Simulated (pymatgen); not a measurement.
# From the angles of a powder pattern to the lattice

The plot shows the powder lines of a cubic crystal, for Cu Kα₁ radiation (1.5406 Å). The first five lines stand at 2θ = 38.27°, 44.48°, 64.73°, 77.76° and 81.93°. What is the lattice, and how long is the edge of its cell?

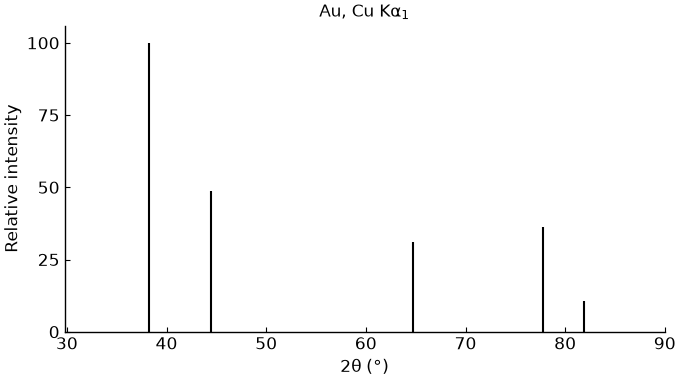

## Solution

For a cubic cell sin² θ = λ²(h² + k² + l²)/(4a²), so the values of sin² θ stand to each other as sums of three squares. Divided by the first they become whole only when multiplied by 3:

```
2θ (°)   sin² θ  ratio to the first  × 3  hkl  a (Å)
 38.27  0.10745               1.000    3  111  4.070
 44.48  0.14325               1.333    4  200  4.070
 64.73  0.28656               2.667    8  220  4.070
 77.76  0.39400               3.667   11  311  4.070
 81.93  0.42981               4.000   12  222  4.070
```

The sums 3, 4, 8, 11, 12 belong to indices that are all even or all odd ((111), (200), (220), (311), (222)), which marks a face-centred lattice. Each line then gives a = λ√(h² + k² + l²)/(2 sin θ); the mean is 4.070 Å. The pattern is a simulation for Au, whose cell in it measures 4.070 Å. Lines under 1 % of the strongest are left out.

Measured cost: 3.5 s on 1 thread of Arm Neoverse N1, shared host (pymatgen, X-ray powder pattern, Au).
